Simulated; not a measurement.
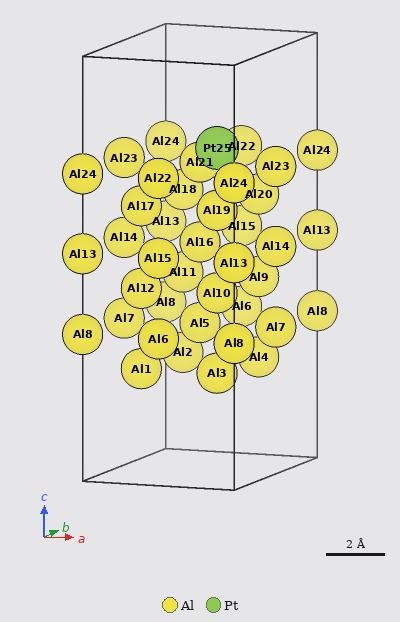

Figure 1. The starting structure (spheres-only view of the cell of the calculation, with the vacuum cut short, seen slightly off an axis; atoms are numbered from 1 in the order of the input). An atom can appear more than once, as a periodic image.

## Al24Pt: geometry relaxation (part 1 of 3)

- system: Al24Pt (slab, 25 atoms in the cell)
- method: DFT PBE+D3(BJ), scalar-relativistic, plane waves, PAW, no spin polarisation

The structure derives from an entry of the Crystallography Open Database. The input holds or restrains some coordinates. Forces given for the steps count only the free coordinates. It belongs to a series of runs on one base structure; here: Pt at the far end of a hop. Figures and captions count atoms from 1; the log counts them from 0 in places.

## The input
```yaml
crystal:
  lattice:
    - [5.6324246406, 0.0, 0.0]
    - [0.0, 7.9654513158, 0.0]
    - [0.0, 0.0, 26.0405308008]
  atoms:
    - { symbol: Al, position: [0.25, 0.25, 0.3264142373] }
    - { symbol: Al, position: [0.25, 0.75, 0.3264142373] }
    - { symbol: Al, position: [0.75, 0.25, 0.3264142373] }
    - { symbol: Al, position: [0.75, 0.75, 0.3264142373] }
    - { symbol: Al, position: [0.5, 0.5, 0.3804878724] }
    - { symbol: Al, position: [0.5, 0.0, 0.3804878724] }
    - { symbol: Al, position: [0.0, 0.5, 0.3804878724] }
    - { symbol: Al, position: [0.0, 0.0, 0.3804878724] }
    - { symbol: Al, position: [0.75, 0.75, 0.4345615075] }
    - { symbol: Al, position: [0.75, 0.25, 0.4345615075] }
    - { symbol: Al, position: [0.25, 0.75, 0.4345615075] }
    - { symbol: Al, position: [0.25, 0.25, 0.4345615075] }
    - { symbol: Al, position: [0.0, 0.0, 0.4891298101] }
    - { symbol: Al, position: [0.0, 0.5, 0.4891298101] }
    - { symbol: Al, position: [0.5, 0.0, 0.4891298101] }
    - { symbol: Al, position: [0.5, 0.5, 0.4891298101] }
    - { symbol: Al, position: [0.25, 0.25, 0.5457253398] }
    - { symbol: Al, position: [0.25, 0.75, 0.5457253398] }
    - { symbol: Al, position: [0.75, 0.25, 0.5457253398] }
    - { symbol: Al, position: [0.75, 0.75, 0.5457253398] }
    - { symbol: Al, position: [0.5, 0.5, 0.5967133376] }
    - { symbol: Al, position: [0.5, 0.0, 0.5967133376] }
    - { symbol: Al, position: [0.0, 0.5, 0.5967133376] }
    - { symbol: Al, position: [0.0, 0.0, 0.5967133376] }
    - { symbol: Pt, position: [0.7499978258, 1.249611916, 0.6297195882] }
basis:
  ecutwfc: 420
kpoints:
  mp_grid: { grid: [5, 4, 1] }
hamiltonian:
  xc: pbe
  dispersion: d3bj
scf:
  occupations: { method: gaussian, width: 0.1 }
output:
  forces: true
  eigenvalues: true
  write_density: true
  write_potential: true
  elf: true
  volumetric_format: npy
relax:
  adjacent_minimum: "off"
  f_tol: 0.02
  max_steps: 70
  constraints: [{ sites: [0, 1, 2, 3, 4, 5, 6, 7, 8, 9, 10, 11] }]
efield:
  axis: 3
  dipole_correction: true
  ramp_width: 0.04
```

Run as:
```bash
dft run input.yaml --threads 4 --pin off --max-ram 12288MiB --backend cpu --events-out ev --progress --plain --runs-dir out
```

## Output
```
Warning: the atoms were moved onto the symmetric positions of the space group found under crystal.symmetry.tolerance 1.0e-5 (fractional; no operation is sought that the atoms, as they stand in a round, miss by more than twice it, and no atom is moved by as much as it), and the run uses the moved positions. Before a round's move an operation carried an atom to 2.35e-5 Å from where it should land, the largest such distance. Atom 24 (counting from 0) moved farthest, by 1.22e-5 Å; the longest move in fractions of the cell, of whichever atom, is 0.21 of the tolerance, in 1 round. To run the atoms as typed, lower crystal.symmetry.tolerance until the operations that they miss are no longer found, or set crystal.symmetry.detect: false (a key that needs symmetry detection or time reversal refuses this as the deck is read). The positions used, in the order of the run's atom list: position: [0.25, 0.25, 0.3264142373]; position: [0.25, 0.75, 0.3264142373]; position: [0.75, 0.25, 0.3264142373]; position: [0.75, 0.75, 0.3264142373]; position: [0.5, 0.5, 0.3804878724]; position: [0.5, 0.0, 0.3804878724]; position: [2.220446578645905e-17, 0.5, 0.3804878724]; position: [2.220446578645905e-17, 0.0, 0.3804878724]; position: [0.75, 0.75, 0.4345615075]; position: [0.75, 0.25, 0.4345615075]; position: [0.25, 0.75, 0.4345615075]; position: [0.25, 0.25, 0.4345615075]; position: [2.220446578645905e-17, 0.0, 0.4891298101]; position: [2.220446578645905e-17, 0.5, 0.4891298101]; position: [0.5, 0.0, 0.4891298101]; position: [0.5, 0.5, 0.4891298101]; position: [0.25, 0.25, 0.5457253398]; position: [0.25, 0.75, 0.5457253398]; position: [0.75, 0.25, 0.5457253398]; position: [0.75, 0.75, 0.5457253398]; position: [0.5, 0.5, 0.5967133376]; position: [0.5, 0.0, 0.5967133376]; position: [2.220446578645905e-17, 0.5, 0.5967133376]; position: [2.220446578645905e-17, 0.0, 0.5967133376]; position: [0.75, 1.249611916, 0.6297195882];
Engine: dft, x86_64-unknown-linux-gnu
Pseudopotentials: kind: paw
Pseudopotential: Al, paw, valence charge 3, recommended cutoff 420 eV (normal), Al.paw
Pseudopotential: Pt, paw, valence charge 18, recommended cutoff 420 eV (normal), Pt.paw
Functional definition: PBE
  parameter kappa = 0.804
  parameter beta = 0.06672455060314922
  exchange = pbe_x(kappa = kappa, mu = beta*pi^2/3)
  correlation = pbe_c(beta = beta)
Crystal: 25 atoms, lattice volume = 1168.303 Å³
Basis set: ecut = 420 eV, 22887 PW (Γ), exchange–correlation on 80×108×360 points (8 copies of the dense FFT grid, shifted against one another)
Bands: 70, of which v1, the nominal top of the filled ones, is band 45 counted from 1 (44 counted from 0)
Symmetry: 2 space group operations
Space group: Pm (ITA 6), of the structure as read, at distance tolerance 1.1e-4 Å
k-points: 9 of 20 (time reversal used)
Non-local potential: Al, projectors of the file, l = 0: 2, l = 1: 2, l = 2: 1
Non-local potential: Pt, projectors of the file, l = 0: 3, l = 1: 2, l = 2: 2, l = 3: 1
PAW form: soft (Blöchl's): semilocal exchange-correlation on the pseudo side does not see the compensation charge
PAW one-centre angular grid: Al, 110 points (default); XC on 64 Gauss nodes
PAW one-centre angular grid: Pt, 590 points (default); XC on 64 Gauss nodes
Initial density: superposition of atomic densities (neutral atoms: chi_scale 0, normalization atom), corrected by the library's trained network
Initial wavefunctions: pseudopotential atomic-orbital guess
Functional: x = pbe(κ = 0.804, μ = 0.2195149727645171), c = pbe(β = 0.06672455060314922)
SCF iter   1: F=—  HF=-25424.968576 eV  |F-HF|=—  |Δ(HF+E_count)|=         —  Δρ=2.06e-3  dr2=4.68e-1  ethr=1.77e-3  p=-0.122 e·Å  D=-1.89e-2 V/Å  ΔV_dip=0.49 eV  dr2_dipole=1.76e-1  V_vac-E_F(+/−)=4.41/3.92 eV  ⟨swp⟩=10.7  Hψ=3909  notcnv=0  defer=8
efield: sawtooth ramp at fractional position 0.9581 (placed from the atoms, in the widest stretch of the axis that holds none; the zero of the levels goes with the place), width 0.0400; the density the first Hamiltonian is built on has a dipole p = -0.122 e·Å; the dipole correction subtracts the counter field D = -1.89e-2 V/Å, which shifts the + side's vacuum level by +0.49 eV against the − side's; the planar-averaged density in the ramp window peaks in size at 3.4e-6 e/Å³
preconditioner: auto → LDOS  [metal: Δε(μ)=0.022 eV  Ē_g=6.257 eV  σ=0.100 eV  W_gap=0.12  n_scr=112 (ndim 8)  ℏωp=9.8 eV  f_vac=0.546  D(μ)=12.33/eV (n_scr^D=46)  β→1.0]
SCF iter   2: F=—  HF=-25424.944903 eV  |F-HF|=—  |Δ(HF+E_count)|=   2.37e-2  Δρ=9.76e-4  dr2=1.77e-2  ethr=5.20e-4  p=-0.084 e·Å  D=-1.30e-2 V/Å  ΔV_dip=0.34 eV  dr2_dipole=4.01e-4  V_vac-E_F(+/−)=4.33/4.00 eV  ⟨swp⟩=1.2  Hψ=731  notcnv=0  defer=47
SCF iter   3: F=—  HF=-25424.945161 eV  |F-HF|=—  |Δ(HF+E_count)|=   2.58e-4  Δρ=3.81e-4  dr2=3.75e-3  ethr=1.96e-5  p=-0.081 e·Å  D=-1.25e-2 V/Å  ΔV_dip=0.33 eV  dr2_dipole=4.38e-4  V_vac-E_F(+/−)=4.33/4.00 eV  ⟨swp⟩=2.0  Hψ=906  notcnv=0  defer=47
SCF iter   4: F=—  HF=-25424.945176 eV  |F-HF|=—  |Δ(HF+E_count)|=   1.49e-5  Δρ=9.62e-5  dr2=3.85e-4  ethr=4.17e-6  p=-0.082 e·Å  D=-1.26e-2 V/Å  ΔV_dip=0.33 eV  dr2_dipole=1.14e-4  V_vac-E_F(+/−)=4.34/4.01 eV  ⟨swp⟩=2.0  Hψ=906  notcnv=0  defer=47
SCF iter   5: F=—  HF=-25424.945164 eV  |F-HF|=—  |Δ(HF+E_count)|=   1.23e-5  Δρ=2.03e-5  dr2=1.79e-5  ethr=4.28e-7  p=-0.080 e·Å  D=-1.24e-2 V/Å  ΔV_dip=0.32 eV  dr2_dipole=2.79e-6  V_vac-E_F(+/−)=4.33/4.01 eV  ⟨swp⟩=2.8  Hψ=1044  notcnv=0  defer=47
iter 6 did not close the SCF: its close was put off until two iterations running show no level that it waits for move by more than its bar (scf_convergence_deferred on its scf_iter line)
SCF iter   6: F=-25424.945169 eV  HF=-25424.945169 eV  |F-HF|=6.85e-8  |Δ(HF+E_count)|=   5.58e-6  Δρ=9.65e-6  dr2=1.71e-6  ethr=1.11e-8  p=-0.080 e·Å  D=-1.24e-2 V/Å  ΔV_dip=0.32 eV  dr2_dipole=1.61e-7  V_vac-E_F(+/−)=4.34/4.01 eV  ⟨swp⟩=40.7  Hψ=7372  notcnv=0
SCF iter   7: F=-25424.945170 eV  HF=-25424.945170 eV  |F-HF|=1.82e-7  |Δ(HF+E_count)|=   8.48e-7  Δρ=3.06e-6  dr2=1.74e-7  ethr=1.90e-9  p=-0.080 e·Å  D=-1.24e-2 V/Å  ΔV_dip=0.32 eV  dr2_dipole=1.95e-9  V_vac-E_F(+/−)=4.34/4.01 eV  ⟨swp⟩=15.7  Hψ=5048  notcnv=0
SCF 1 converged in 7 iterations: F = -25424.945170 eV  dr2 = 1.74e-7
  greatest PAW one-centre occupation: 1.000 electrons in one spin orbital (limit 2), on the Pt atom at site 24 (counted from 0), in its partial waves of l = 0
relax step   1: F+E_penalty+E_count = -25424.94517022 eV  Δ(F+E_penalty+E_count) = +0.000e0 eV  max|allowed force component| = 3.360e0 eV/Å  Δτ_max = 0.0000 Å  (7 SCF iters, dr2 threshold 1.00e-5 eV, accepted)
Initial density: handed on by an earlier stage of this run
Initial wavefunctions: those handed on with the density
iter 1 solved again at ethr=2.72e-4 eV; its pass at ethr=3.10e-3 eV (dr2=2.44e-1 eV) is discarded
SCF iter   1: F=—  HF=-25425.428186 eV  |F-HF|=—  |Δ(HF+E_count)|=         —  Δρ=3.02e-3  dr2=2.20e-1  ethr=2.72e-4  p=-0.080 e·Å  D=-1.24e-2 V/Å  ΔV_dip=0.32 eV  dr2_dipole=2.91e-3  V_vac-E_F(+/−)=4.33/4.01 eV  ⟨swp⟩=1.3  Hψ=2355  notcnv=0  defer=121
efield: sawtooth ramp at fractional position 0.9581 (handed on by an earlier solve), width 0.0400; the density the first Hamiltonian is built on has a dipole p = -0.080 e·Å; the dipole correction subtracts the counter field D = -1.24e-2 V/Å, which shifts the + side's vacuum level by +0.32 eV against the − side's; the planar-averaged density in the ramp window peaks in size at 3.5e-7 e/Å³
preconditioner: auto → LDOS  [metal: Δε(μ)=0.030 eV  Ē_g=6.231 eV  σ=0.100 eV  W_gap=0.17  n_scr=112 (ndim 8)  ℏωp=9.8 eV  f_vac=0.544  D(μ)=11.47/eV (n_scr^D=42)  β→1.0]
SCF iter   2: F=—  HF=-25425.422566 eV  |F-HF|=—  |Δ(HF+E_count)|=   5.62e-3  Δρ=2.83e-3  dr2=1.96e-1  ethr=2.45e-4  p=-0.099 e·Å  D=-1.53e-2 V/Å  ΔV_dip=0.40 eV  dr2_dipole=8.54e-4  V_vac-E_F(+/−)=4.43/4.03 eV  ⟨swp⟩=3.0  Hψ=1079  notcnv=0  defer=121
SCF iter   3: F=—  HF=-25425.381299 eV  |F-HF|=—  |Δ(HF+E_count)|=   4.13e-2  Δρ=5.14e-4  dr2=5.82e-3  ethr=2.18e-4  p=-0.084 e·Å  D=-1.30e-2 V/Å  ΔV_dip=0.34 eV  dr2_dipole=1.96e-4  V_vac-E_F(+/−)=4.36/4.02 eV  ⟨swp⟩=2.0  Hψ=1126  notcnv=0  defer=122
SCF iter   4: F=—  HF=-25425.380686 eV  |F-HF|=—  |Δ(HF+E_count)|=   6.13e-4  Δρ=8.62e-5  dr2=1.91e-4  ethr=6.47e-6  p=-0.084 e·Å  D=-1.31e-2 V/Å  ΔV_dip=0.34 eV  dr2_dipole=8.73e-6  V_vac-E_F(+/−)=4.37/4.03 eV  ⟨swp⟩=3.1  Hψ=1196  notcnv=0  defer=122
SCF iter   5: F=-25425.380718 eV  HF=-25425.380717 eV  |F-HF|=3.70e-7  |Δ(HF+E_count)|=   3.18e-5  Δρ=2.98e-5  dr2=1.64e-5  ethr=1.11e-7  p=-0.084 e·Å  D=-1.30e-2 V/Å  ΔV_dip=0.34 eV  dr2_dipole=2.48e-6  V_vac-E_F(+/−)=4.37/4.03 eV  ⟨swp⟩=33.7  Hψ=7697  notcnv=0
SCF 2 converged in 5 iterations: F = -25425.380718 eV  dr2 = 1.64e-5
relax step   2: F+E_penalty+E_count = -25425.38071771 eV  Δ(F+E_penalty+E_count) = -4.355e-1 eV  max|allowed force component| = 7.761e-1 eV/Å  Δτ_max = 0.1959 Å  (5 SCF iters, dr2 threshold 1.00e-4 eV, accepted)
SCF iter   1: F=—  HF=-25425.498890 eV  |F-HF|=—  |Δ(HF+E_count)|=         —  Δρ=1.75e-3  dr2=2.08e-1  ethr=2.64e-3  p=-0.084 e·Å  D=-1.30e-2 V/Å  ΔV_dip=0.34 eV  dr2_dipole=6.05e-5  V_vac-E_F(+/−)=4.35/4.02 eV  ⟨swp⟩=3.2  Hψ=1512  notcnv=0  defer=116
efield: sawtooth ramp at fractional position 0.9581 (handed on by an earlier solve), width 0.0400; the density the first Hamiltonian is built on has a dipole p = -0.084 e·Å; the dipole correction subtracts the counter field D = -1.30e-2 V/Å, which shifts the + side's vacuum level by +0.34 eV against the − side's; the planar-averaged density in the ramp window peaks in size at 5.6e-7 e/Å³
preconditioner: auto → LDOS  [metal: Δε(μ)=0.026 eV  Ē_g=6.235 eV  σ=0.100 eV  W_gap=0.15  n_scr=112 (ndim 8)  ℏωp=9.8 eV  f_vac=0.542  D(μ)=11.51/eV (n_scr^D=42)  β→1.0]
SCF iter   2: F=—  HF=-25425.477489 eV  |F-HF|=—  |Δ(HF+E_count)|=   2.14e-2  Δρ=7.84e-4  dr2=3.39e-2  ethr=2.31e-4  p=-0.089 e·Å  D=-1.38e-2 V/Å  ΔV_dip=0.36 eV  dr2_dipole=4.03e-3  V_vac-E_F(+/−)=4.42/4.06 eV  ⟨swp⟩=2.0  Hψ=955  notcnv=0  defer=133
SCF iter   3: F=—  HF=-25425.475958 eV  |F-HF|=—  |Δ(HF+E_count)|=   1.53e-3  Δρ=3.58e-4  dr2=5.88e-3  ethr=3.77e-5  p=-0.085 e·Å  D=-1.32e-2 V/Å  ΔV_dip=0.34 eV  dr2_dipole=9.19e-4  V_vac-E_F(+/−)=4.39/4.05 eV  ⟨swp⟩=2.1  Hψ=865  notcnv=0  defer=133
SCF iter   4: F=—  HF=-25425.475212 eV  |F-HF|=—  |Δ(HF+E_count)|=   7.46e-4  Δρ=1.27e-4  dr2=5.00e-4  ethr=6.53e-6  p=-0.087 e·Å  D=-1.34e-2 V/Å  ΔV_dip=0.35 eV  dr2_dipole=2.38e-5  V_vac-E_F(+/−)=4.40/4.05 eV  ⟨swp⟩=2.2  Hψ=895  notcnv=0  defer=133
SCF iter   5: F=-25425.475135 eV  HF=-25425.475142 eV  |F-HF|=7.52e-6  |Δ(HF+E_count)|=   7.00e-5  Δρ=2.78e-5  dr2=2.01e-5  ethr=4.18e-8  p=-0.086 e·Å  D=-1.33e-2 V/Å  ΔV_dip=0.35 eV  dr2_dipole=1.63e-6  V_vac-E_F(+/−)=4.40/4.05 eV  ⟨swp⟩=30.7  Hψ=7800  notcnv=0
SCF 3 converged in 5 iterations: F = -25425.475135 eV  dr2 = 2.01e-5
relax step   3: F+E_penalty+E_count = -25425.47513473 eV  Δ(F+E_penalty+E_count) = -9.442e-2 eV  max|allowed force component| = 1.600e-1 eV/Å  Δτ_max = 0.1343 Å  (5 SCF iters, dr2 threshold 3.76e-5 eV, accepted)
```

Cost: a run of the PBE+D3(BJ) relaxation behind this (25 atoms in its input) took 44 s of wall time on 4 threads of AMD EPYC 9R45 (Zen 5), with a peak memory of 2.2 GiB. The host was shared, so the time is rough. The program was a development build.
